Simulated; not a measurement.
# An interface of TiSi2 on Si, part 2 of 4

Aim: for Si, relax bulk TiSi2, strain TiSi2 to the base's plane, then build the interface, and read its line-up and energy.

DFT PBE, scalar-relativistic, plane waves, PAW. The steps go on from the part before.

### 4 The relaxation (TiSi2)

The input, input.yaml:

```yaml
crystal:
  lattice:
    - [0.0, 4.11751631, 4.26289784]
    - [2.38951195, 0.0, 4.26289784]
    - [2.38951195, 4.11751631, 0.0]
  atoms:
    - { symbol: Ti, position: [0.5, 0.5, 0.5] }
    - { symbol: Ti, position: [0.75, 0.75, 0.75] }
    - { symbol: Si, position: [0.83743439, 0.16256561, 0.83743439] }
    - { symbol: Si, position: [0.16256561, 0.83743439, 0.16256561] }
    - { symbol: Si, position: [0.08743439, 0.41256561, 0.08743439] }
    - { symbol: Si, position: [0.41256561, 0.08743439, 0.41256561] }
basis:
  ecutwfc: 420
kpoints:
  mp_grid: { grid: [10, 10, 10] }
hamiltonian:
  xc: pbe
scf:
  occupations: { method: gaussian, width: 0.1 }
output:
  forces: true
  stress: true
  eigenvalues: true
  write_density: true
  write_potential: true
  elf: true
  volumetric_format: npy
relax:
  adjacent_minimum: "off"
  f_tol: 0.005
  max_steps: 80
  cell: { stress_tol: 0.05 }
```

Started as:

```sh
$ dft run input.yaml --threads 8 --pin off --max-ram 28672MiB --backend cpu --events-out ev --progress --plain --runs-dir out
```

The program printed:

```text
Warning: RAYON_NUM_THREADS=8 ignored (pool sized by the plan → 8); use --threads N
Engine: dft, x86_64-unknown-linux-gnu
Pseudopotentials: kind: paw
Pseudopotential: Ti, paw, valence charge 12, recommended cutoff 420 eV (normal), Ti.paw
Pseudopotential: Si, paw, valence charge 4, recommended cutoff 420 eV (normal), Si.paw
Functional definition: PBE
  parameter kappa = 0.804
  parameter beta = 0.06672455060314922
  exchange = pbe_x(kappa = kappa, mu = beta*pi^2/3)
  correlation = pbe_c(beta = beta)
Crystal: 6 atoms, lattice volume = 83.884 Å³
Basis set: ecut = 420 eV, 1617 PW (Γ), exchange–correlation on 80×72×64 points (8 copies of the dense FFT grid, shifted against one another)
Bands: 26, of which v1, the nominal top of the filled ones, is band 20 counted from 1 (19 counted from 0)
Symmetry: 8 space group operations
Space group: Fddd (ITA 70), of the structure as read, at distance tolerance 4.4e-5 Å
k-points: 171 of 1000
Non-local potential: Ti, projectors of the file, l = 0: 3, l = 1: 2, l = 2: 3, l = 3: 1
Non-local potential: Si, projectors of the file, l = 0: 2, l = 1: 2, l = 2: 2
PAW form: soft (Blöchl's): semilocal exchange-correlation on the pseudo side does not see the compensation charge
PAW one-centre angular grid: Ti, 590 points (default); XC on 64 Gauss nodes
PAW one-centre angular grid: Si, 110 points (default); XC on 64 Gauss nodes
Initial density: superposition of atomic densities (neutral atoms: chi_scale 0, normalization atom), corrected by the library's trained network
Initial wavefunctions: pseudopotential atomic-orbital guess
Functional: x = pbe(κ = 0.804, μ = 0.2195149727645171), c = pbe(β = 0.06672455060314922)
SCF iter   1: F=—  HF=-7545.925590 eV  |F-HF|=—  |Δ(HF+E_count)|=         —  Δρ=4.11e-3  dr2=2.05e-2  ethr=1.77e-3  ⟨swp⟩=6.1  Hψ=22132  notcnv=0
preconditioner: auto → Kerker (q_TF=auto, 2.412 Å⁻¹)  [metal: Δε(μ)=0.003 eV  Ē_g=6.370 eV  σ=0.100 eV  W_gap=0.02  n_scr=16 (ndim 8)  ℏωp=19.9 eV  f_vac=0.000  D(μ)=2.19/eV (n_scr^D=16)]
SCF iter   2: F=—  HF=-7545.923352 eV  |F-HF|=—  |Δ(HF+E_count)|=   2.24e-3  Δρ=1.96e-3  dr2=4.05e-3  ethr=5.13e-5  ⟨swp⟩=1.2  Hψ=5844  notcnv=0
SCF iter   3: F=—  HF=-7545.922993 eV  |F-HF|=—  |Δ(HF+E_count)|=   3.59e-4  Δρ=5.54e-4  dr2=3.43e-4  ethr=1.01e-5  ⟨swp⟩=2.4  Hψ=5857  notcnv=0
SCF iter   4: F=—  HF=-7545.922937 eV  |F-HF|=—  |Δ(HF+E_count)|=   5.65e-5  Δρ=9.40e-5  dr2=7.00e-6  ethr=8.57e-7  ⟨swp⟩=2.0  Hψ=6042  notcnv=0
SCF iter   5: F=—  HF=-7545.922932 eV  |F-HF|=—  |Δ(HF+E_count)|=   4.36e-6  Δρ=1.70e-5  dr2=1.60e-7  ethr=1.75e-8  ⟨swp⟩=2.0  Hψ=5986  notcnv=0
SCF iter   6: F=-7545.922932 eV  HF=-7545.922932 eV  |F-HF|=3.67e-9  |Δ(HF+E_count)|=   2.39e-8  Δρ=2.44e-6  dr2=5.62e-9  ethr=2.50e-10  ⟨swp⟩=11.4  Hψ=27397  notcnv=0
SCF 1 converged in 6 iterations: F = -7545.922932 eV  dr2 = 5.62e-9
relax step   1: F+E_penalty+E_count = -7545.92293248 eV  Δ(F+E_penalty+E_count) = +0.000e0 eV  max|allowed force component| = 3.613e-2 eV/Å  Δτ_max = 0.0000 Å  P = +2.100 GPa  Ω = 83.884 Å³  (6 SCF iters, dr2 threshold 1.00e-7 eV, accepted)
Crystal: 6 atoms, lattice volume = 85.153 Å³
Basis set: ecut = 420 eV, 1627 PW (Γ), exchange–correlation on 80×72×64 points (8 copies of the dense FFT grid, shifted against one another)
Initial density: handed on by an earlier stage of this run
Initial wavefunctions: those handed on with the density
iter 1 solved again at ethr=2.58e-6 eV; its pass at ethr=3.10e-3 eV (dr2=1.03e-3 eV) is discarded
SCF iter   1: F=—  HF=-7545.930841 eV  |F-HF|=—  |Δ(HF+E_count)|=         —  Δρ=8.14e-4  dr2=9.75e-4  ethr=2.58e-6  ⟨swp⟩=2.0  Hψ=23224  notcnv=0
preconditioner: auto → Kerker (q_TF=auto, 2.405 Å⁻¹)  [metal: Δε(μ)=0.006 eV  Ē_g=6.326 eV  σ=0.100 eV  W_gap=0.03  n_scr=16 (ndim 8)  ℏωp=19.7 eV  f_vac=0.000  D(μ)=2.21/eV (n_scr^D=16)]
SCF iter   2: F=—  HF=-7545.930675 eV  |F-HF|=—  |Δ(HF+E_count)|=   1.66e-4  Δρ=4.36e-4  dr2=2.67e-4  ethr=2.44e-6  ⟨swp⟩=1.1  Hψ=4469  notcnv=0
SCF iter   3: F=—  HF=-7545.930587 eV  |F-HF|=—  |Δ(HF+E_count)|=   8.80e-5  Δρ=1.00e-4  dr2=1.33e-5  ethr=6.66e-7  ⟨swp⟩=2.8  Hψ=6546  notcnv=0
iter 4 did not close the SCF: its close was put off for the readings that it lacked (scf_convergence_deferred on its scf_iter line)
SCF iter   4: F=-7545.930583 eV  HF=-7545.930584 eV  |F-HF|=3.61e-7  |Δ(HF+E_count)|=   3.09e-6  Δρ=2.47e-5  dr2=5.72e-7  ethr=3.32e-8  ⟨swp⟩=2.0  Hψ=6276  notcnv=0
iter 5 did not close the SCF: its close was put off for the readings that it lacked (scf_convergence_deferred on its scf_iter line)
SCF iter   5: F=-7545.930584 eV  HF=-7545.930584 eV  |F-HF|=7.69e-10  |Δ(HF+E_count)|=   7.05e-8  Δρ=3.39e-6  dr2=8.00e-9  ethr=1.43e-9  ⟨swp⟩=2.1  Hψ=5601  notcnv=0
SCF iter   6: F=-7545.930584 eV  HF=-7545.930584 eV  |F-HF|=3.55e-10  |Δ(HF+E_count)|=  6.58e-10  Δρ=9.57e-7  dr2=7.45e-10  ethr=2.00e-11  ⟨swp⟩=4.2  Hψ=22117  notcnv=0
SCF 2 converged in 6 iterations: F = -7545.930584 eV  dr2 = 7.45e-10
relax step   2: F+E_penalty+E_count = -7545.93058371 eV  Δ(F+E_penalty+E_count) = -7.651e-3 eV  max|allowed force component| = 2.382e-2 eV/Å  Δτ_max = 0.0013 Å  P = -0.077 GPa  Ω = 85.153 Å³  energy of the carried Pulay correction = -2.325e-4 eV  (6 SCF iters, dr2 threshold 6.00e-7 eV, accepted)
Crystal: 6 atoms, lattice volume = 85.092 Å³
iter 1 solved again at ethr=1.56e-7 eV; its pass at ethr=3.10e-3 eV (dr2=6.24e-5 eV) is discarded
SCF iter   1: F=—  HF=-7545.930863 eV  |F-HF|=—  |Δ(HF+E_count)|=         —  Δρ=2.45e-4  dr2=6.76e-5  ethr=1.56e-7  ⟨swp⟩=2.0  Hψ=22079  notcnv=0
preconditioner: auto → Kerker (q_TF=auto, 2.406 Å⁻¹)  [metal: Δε(μ)=0.008 eV  Ē_g=6.323 eV  σ=0.100 eV  W_gap=0.04  n_scr=16 (ndim 8)  ℏωp=19.7 eV  f_vac=0.000  D(μ)=2.22/eV (n_scr^D=16)]
SCF iter   2: F=—  HF=-7545.930846 eV  |F-HF|=—  |Δ(HF+E_count)|=   1.72e-5  Δρ=1.23e-4  dr2=1.61e-5  ethr=1.56e-7  ⟨swp⟩=1.9  Hψ=4764  notcnv=0
SCF iter   3: F=—  HF=-7545.930841 eV  |F-HF|=—  |Δ(HF+E_count)|=   4.59e-6  Δρ=3.18e-5  dr2=1.20e-6  ethr=4.02e-8  ⟨swp⟩=2.6  Hψ=6507  notcnv=0
iter 4 did not close the SCF: its close was put off for the readings that it lacked (scf_convergence_deferred on its scf_iter line)
SCF iter   4: F=-7545.930841 eV  HF=-7545.930841 eV  |F-HF|=1.19e-8  |Δ(HF+E_count)|=   2.61e-7  Δρ=6.18e-6  dr2=2.69e-8  ethr=3.00e-9  ⟨swp⟩=2.3  Hψ=5921  notcnv=0
iter 5 did not close the SCF: its close was put off for the readings that it lacked (scf_convergence_deferred on its scf_iter line)
SCF iter   5: F=-7545.930841 eV  HF=-7545.930841 eV  |F-HF|=1.73e-10  |Δ(HF+E_count)|=   3.15e-9  Δρ=1.31e-6  dr2=9.10e-10  ethr=6.71e-11  ⟨swp⟩=2.4  Hψ=6789  notcnv=0
SCF iter   6: F=-7545.930841 eV  HF=-7545.930841 eV  |F-HF|=4.18e-11  |Δ(HF+E_count)|=  1.15e-10  Δρ=2.31e-7  dr2=5.50e-11  ethr=2.28e-12  ⟨swp⟩=4.0  Hψ=21365  notcnv=0
SCF 3 converged in 6 iterations: F = -7545.930841 eV  dr2 = 5.50e-11
relax step   3: F+E_penalty+E_count = -7545.93084114 eV  Δ(F+E_penalty+E_count) = -2.574e-4 eV  max|allowed force component| = 9.153e-3 eV/Å  Δτ_max = 0.0020 Å  P = -0.024 GPa  Ω = 85.092 Å³  energy of the carried Pulay correction = -2.214e-4 eV  (6 SCF iters, dr2 threshold 1.36e-7 eV, accepted)
Crystal: 6 atoms, lattice volume = 85.079 Å³
iter 1 solved again at ethr=2.87e-8 eV; its pass at ethr=3.10e-3 eV (dr2=1.15e-5 eV) is discarded
SCF iter   1: F=—  HF=-7545.930881 eV  |F-HF|=—  |Δ(HF+E_count)|=         —  Δρ=8.33e-5  dr2=1.19e-5  ethr=2.87e-8  ⟨swp⟩=2.4  Hψ=20774  notcnv=0
preconditioner: auto → Kerker (q_TF=auto, 2.406 Å⁻¹)  [metal: Δε(μ)=0.010 eV  Ē_g=6.325 eV  σ=0.100 eV  W_gap=0.05  n_scr=16 (ndim 8)  ℏωp=19.7 eV  f_vac=0.000  D(μ)=2.21/eV (n_scr^D=16)]
SCF iter   2: F=—  HF=-7545.930874 eV  |F-HF|=—  |Δ(HF+E_count)|=   6.53e-6  Δρ=4.40e-5  dr2=3.30e-6  ethr=2.87e-8  ⟨swp⟩=1.1  Hψ=4480  notcnv=0
SCF iter   3: F=—  HF=-7545.930873 eV  |F-HF|=—  |Δ(HF+E_count)|=   9.78e-7  Δρ=9.94e-6  dr2=1.39e-7  ethr=8.25e-9  ⟨swp⟩=2.1  Hψ=6093  notcnv=0
iter 4 did not close the SCF: its close was put off for the readings that it lacked (scf_convergence_deferred on its scf_iter line)
SCF iter   4: F=-7545.930873 eV  HF=-7545.930873 eV  |F-HF|=1.26e-9  |Δ(HF+E_count)|=   2.89e-8  Δρ=2.53e-6  dr2=4.28e-9  ethr=3.46e-10  ⟨swp⟩=2.1  Hψ=6369  notcnv=0
iter 5 did not close the SCF: its close was put off for the readings that it lacked (scf_convergence_deferred on its scf_iter line)
SCF iter   5: F=-7545.930873 eV  HF=-7545.930873 eV  |F-HF|=3.27e-11  |Δ(HF+E_count)|=  3.62e-10  Δρ=4.96e-7  dr2=1.50e-10  ethr=1.07e-11  ⟨swp⟩=2.5  Hψ=6907  notcnv=0
SCF iter   6: F=-7545.930873 eV  HF=-7545.930873 eV  |F-HF|=1.82e-12  |Δ(HF+E_count)|=  1.82e-11  Δρ=6.39e-8  dr2=3.84e-12  ethr=1.00e-12  ⟨swp⟩=4.0  Hψ=18547  notcnv=0
SCF 4 converged in 6 iterations: F = -7545.930873 eV  dr2 = 3.84e-12
relax step   4: F+E_penalty+E_count = -7545.93087320 eV  Δ(F+E_penalty+E_count) = -3.206e-5 eV  max|allowed force component| = 4.743e-3 eV/Å  Δτ_max = 0.0008 Å  P = -0.002 GPa  Ω = 85.079 Å³  energy of the carried Pulay correction = -2.190e-4 eV  (6 SCF iters, accepted)
Initial wavefunctions: pseudopotential atomic-orbital guess (no wavefunctions were taken with the density)
iter 1 solved again at ethr=4.68e-8 eV; its pass at ethr=3.10e-3 eV (dr2=1.87e-5 eV) is discarded
SCF iter   1: F=—  HF=-7545.931092 eV  |F-HF|=—  |Δ(HF+E_count)|=         —  Δρ=8.14e-5  dr2=1.28e-7  ethr=4.68e-8  ⟨swp⟩=3.0  Hψ=32458  notcnv=0
preconditioner: auto → Kerker (q_TF=auto, 2.406 Å⁻¹)  [metal: Δε(μ)=0.009 eV  Ē_g=6.326 eV  σ=0.100 eV  W_gap=0.05  n_scr=16 (ndim 8)  ℏωp=19.7 eV  f_vac=0.000  D(μ)=2.21/eV (n_scr^D=16)]
SCF iter   2: F=—  HF=-7545.931098 eV  |F-HF|=—  |Δ(HF+E_count)|=   5.93e-6  Δρ=4.13e-5  dr2=3.25e-8  ethr=3.19e-10  ⟨swp⟩=1.8  Hψ=4892  notcnv=0
SCF iter   3: F=—  HF=-7545.931101 eV  |F-HF|=—  |Δ(HF+E_count)|=   3.10e-6  Δρ=1.10e-6  dr2=4.35e-10  ethr=8.13e-11  ⟨swp⟩=1.0  Hψ=4446  notcnv=0
iter 4 did not close the SCF: its close was put off for the readings that it lacked (scf_convergence_deferred on its scf_iter line)
SCF iter   4: F=-7545.931101 eV  HF=-7545.931101 eV  |F-HF|=5.46e-12  |Δ(HF+E_count)|=   1.32e-9  Δρ=1.48e-7  dr2=6.85e-12  ethr=1.09e-12  ⟨swp⟩=2.5  Hψ=7083  notcnv=0
iter 5 did not close the SCF: its close was put off for the readings that it lacked (scf_convergence_deferred on its scf_iter line)
SCF iter   5: F=-7545.931101 eV  HF=-7545.931101 eV  |F-HF|=1.82e-12  |Δ(HF+E_count)|=  3.64e-12  Δρ=2.50e-8  dr2=5.29e-13  ethr=1.00e-12  ⟨swp⟩=1.0  Hψ=4446  notcnv=0
iter 6 did not close the SCF: its close was put off for the readings that it lacked (scf_convergence_deferred on its scf_iter line)
SCF iter   6: F=-7545.931101 eV  HF=-7545.931101 eV  |F-HF|=2.73e-12  |Δ(HF+E_count)|=  3.64e-12  Δρ=4.39e-9  dr2=1.07e-14  ethr=1.00e-12  ⟨swp⟩=1.0  Hψ=4446  notcnv=0
iter 7 did not close the SCF: its close was put off for the readings that it lacked (scf_convergence_deferred on its scf_iter line)
SCF iter   7: F=-7545.931101 eV  HF=-7545.931101 eV  |F-HF|=9.09e-13  |Δ(HF+E_count)|=  1.82e-12  Δρ=5.38e-10  dr2=2.09e-16  ethr=1.00e-12  ⟨swp⟩=1.0  Hψ=4446  notcnv=0
SCF iter   8: F=-7545.931101 eV  HF=-7545.931101 eV  |F-HF|=3.64e-12  |Δ(HF+E_count)|=  1.82e-12  Δρ=1.72e-10  dr2=2.68e-17  ethr=1.00e-12  ⟨swp⟩=2.0  Hψ=10965  notcnv=0
SCF 5 converged in 8 iterations: F = -7545.931101 eV  dr2 = 2.68e-17
relax step   5: F+E_penalty+E_count = -7545.93110078 eV  Δ(F+E_penalty+E_count) = -2.276e-4 eV  max|allowed force component| = 4.780e-3 eV/Å  Δτ_max = 0.0000 Å  P = +0.002 GPa  Ω = 85.079 Å³  stress off target by 4.65e-2 GPa  SCF on the basis re-selected at this cell (its energy is not comparable with the rows above)  (8 SCF iters)
basis re-selected at this cell: Δ(F+E_penalty+E_count) = -2.276e-4 eV, ΔP = +0.003 GPa vs the last step (what re-selecting the basis moved, of the pressure what is left beyond the Pulay correction that the steps carried, after the strain that the cell walked since its last selection, with what the two solves' SCF thresholds leave and, on support functions, any second-order correction that the steps lacked; it is no measure of the basis error at this ecutwfc). This SCF's stress stands 4.65e-2 GPa from its target on what of the cell is left free (relax.cell.stress_tol is 5.00e-2 GPa) and its largest allowed force component is 4.78e-3 eV/Å (relax.f_tol is 5.00e-3 eV/Å): within both
SCF converged after 8 iterations
Free energy (F): -7545.931101 eV
Harris-Foulkes:  -7545.931101 eV  (|F-HF|=3.64e-12)
Internal energy: -7545.920052 eV  (E = F + TS)
E sigma→0 (E₀):  -7545.925576 eV
Entropy (-TS):   -0.011049 eV (-1.842 meV/atom)
Fermi energy:    12.432960 eV
--- Per-component energies (eV) ---
  E_band       = -221.702796
  E_kinetic    = 717.883464
  E_local      = -2040.427905  (includes V_loc(G=0)·N_el)
  E_nonlocal   = 116.814576
  E_hartree    = 888.254381
  E_xc         = -422.883206
  E_vxc        = -440.707381  (∫ρ·V_xc dr)
  E_paw        = -4145.981229  (= ΣΔE_a)
  E_vpaw       = -351.774570  (= ΣTr[D̂ρ^β])
  E_aug_tail   = 0.000258  (compensation charges beyond the density's cutoff)
  E_ewald      = -2659.580391
  E_smearing   = -0.011049  (= −TS)
  E_closure    = -0.000000  (closes the sum)
  Σ components = -7545.931101   (vs F -7545.931101, Δ=0.00e0)
--- Forces (eV/Å), atoms counted from 1 ---
  atom   1  Ti     0.00000000    -0.00000000    -0.00000000
  atom   2  Ti     0.00000000     0.00000000     0.00000000
  atom   3  Si     0.00000000    -0.00477991     0.00000000
  atom   4  Si     0.00000000     0.00477991     0.00000000
  atom   5  Si     0.00000000    -0.00477991    -0.00000000
  atom   6  Si     0.00000000     0.00477991    -0.00000000
  max |Σ_I F_I| component: 0.00e0 eV/Å
--- Stress (GPa, compression-positive) ---
        0.024114      -0.000000      -0.000000
       -0.000000       0.026965       0.000000
       -0.000000       0.000000      -0.046471
  P = ⅓ Tr σ = 0.0015 GPa (0.015 kbar)
--- Band table (eV; the first three rows and the last of 171) ---
  k-point 0: bands = ["-43.8462", "-43.8194", "-20.2248", "-20.2172", "-20.1410", "-20.1265", "-20.1095", "-20.1045", "-0.0740", "5.7555", "6.6808", "7.0981", "7.4745", "8.6749", "8.7050", "9.9320", "10.1937", "10.3727", "10.6565", "11.0749", "11.5261", "14.4725", "15.5016", "15.6837", "15.8249", "15.8255"]
  k-point 1: bands = ["-43.8457", "-43.8198", "-20.2246", "-20.2167", "-20.1435", "-20.1265", "-20.1092", "-20.1045", "0.0301", "5.6129", "6.2208", "6.9902", "7.7564", "8.6469", "8.9234", "9.8724", "10.1151", "10.3416", "11.0538", "11.1130", "11.5027", "14.3730", "15.4440", "15.5104", "15.7426", "15.8086"]
  k-point 2: bands = ["-43.8443", "-43.8212", "-20.2258", "-20.2133", "-20.1506", "-20.1262", "-20.1091", "-20.1035", "0.3364", "5.2689", "5.4234", "6.8915", "7.7740", "8.5575", "9.4195", "9.5251", "10.5156", "10.6347", "11.2829", "11.3126", "11.7410", "14.0809", "15.1605", "15.2441", "15.4110", "15.4970"]
  k-point 170: bands = ["-43.8327", "-43.8327", "-20.1921", "-20.1921", "-20.1690", "-20.1690", "-20.1056", "-20.1056", "1.8388", "1.8388", "7.4621", "7.4621", "7.5747", "7.5747", "9.5148", "9.5148", "10.8693", "10.8693", "11.4763", "11.4763", "13.1892", "13.1892", "15.6114", "15.6114", "15.8205", "15.8205"]
--- Relaxed structure (4 steps of the walk, 4 accepted, 1 SCFs on fresh bases) ---
  F+E_penalty+E_count = -7545.93110078 eV   max|allowed force component| = 4.780e-3 eV/Å   (the final SCF, on the basis selected at the relaxed cell)
  cell:  # Å, volume = 85.0788 Å³
    - [0.0, 4.1349698828701555, 4.280183930198276]
    - [2.4035688919477205, 0.0, 4.280183930198276]
    - [2.4035688919477205, 4.1349698828701555, 0.0]
  atoms:
    - { symbol: Ti, position: [0.49999999999999994, 0.5, 0.5] }
    - { symbol: Ti, position: [0.75, 0.75, 0.75] }
    - { symbol: Si, position: [0.836937032833922, 0.16306296716607804, 0.8369370328339221] }
    - { symbol: Si, position: [0.16306296716607793, 0.8369370328339221, 0.16306296716607793] }
    - { symbol: Si, position: [0.08693703283392212, 0.4130629671660779, 0.08693703283392212] }
    - { symbol: Si, position: [0.4130629671660778, 0.08693703283392218, 0.4130629671660778] }
```

Wall time 19 s (8 threads of Intel Xeon Platinum 8259CL at 2.50GHz (Skylake/Cascade Lake), shared host); peak memory 0.79 GiB.

The steps of the relaxation:

| step | E - E(step 1) (eV/cell) | largest force component (eV/Å) | pressure (GPa) | volume (Å³) |
| --- | --- | --- | --- | --- |
| 1 | 0.0000 | 0.0361 | 2.10 | 83.88 |
| 2 | -0.0077 | 0.0238 | -0.08 | 85.15 |
| 3 | -0.0079 | 0.0092 | -0.02 | 85.09 |
| 4 | -0.0079 | 0.0047 | 0.00 | 85.08 |
| 5 | -0.0082 | 0.0048 | 0.00 | 85.08 |

Step 1 is the start. Step 5 repeats the geometry before it on a plane-wave basis chosen anew for that cell, so its energy need not be comparable with the rows above.

Lengths and angles in the start's conventional setting:

|  | before | after | change |
| --- | --- | --- | --- |
| a (Å) | 4.779 | 4.807 | +0.6 % |
| b (Å) | 8.235 | 8.270 | +0.4 % |
| c (Å) | 8.526 | 8.560 | +0.4 % |
| volume (Å³/atom) | 13.98 | 14.18 | +1.4 % |
| shortest distance (Å) | 2.521 | 2.534 | +0.5 % |
| space group (0.01 Å) | Fddd | Fddd | same |

Forces and stress were held to the start's 8 operations: a distortion of lower symmetry was not tested.

Axes a, b and c in the maps are those of this run's conventional cell (a, b, c = 4.807, 8.270, 8.560 Å).

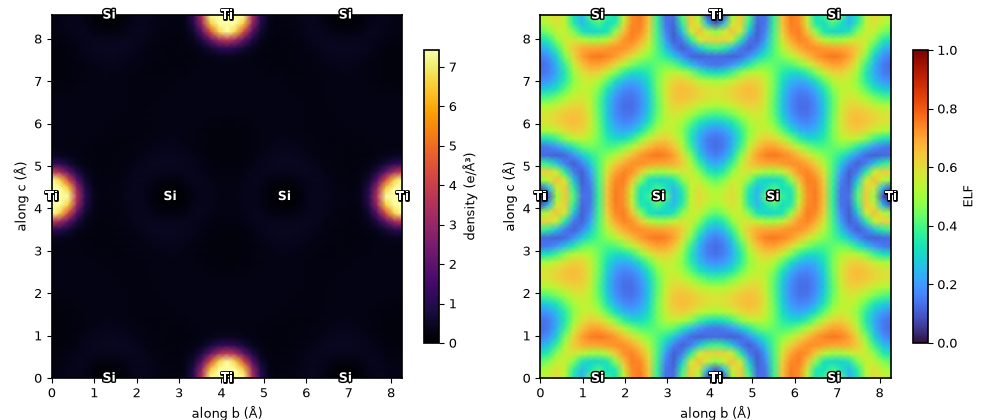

Density (left) and ELF (right) in a lattice plane of the grid's cell (edges 8.27 and 8.56 Å, at 0.000 of the third edge), which holds Ti and Si. Only atoms in the plane are labelled; the density scale stops at 7.43 e/Å³. Both are smooth fields of the valence electrons: close to the nuclei they are not physical.

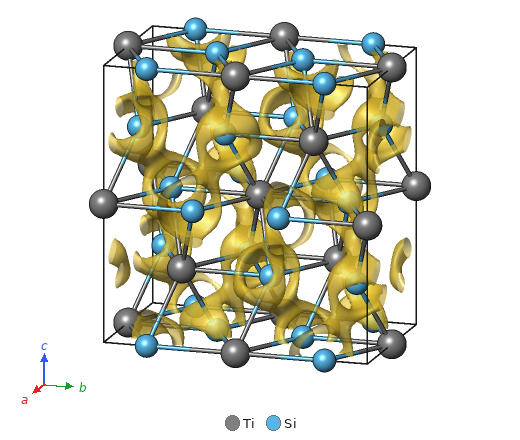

Surface of ELF = 0.72, drawn in one cell.

The highest ELF values outside the cores: 0.78 on the Si–Ti line, 0.9 Å from Si; 0.78 beside Si, off the lines to its neighbours, 0.9 Å from Si.

(Part 2 of 4 ends here.)
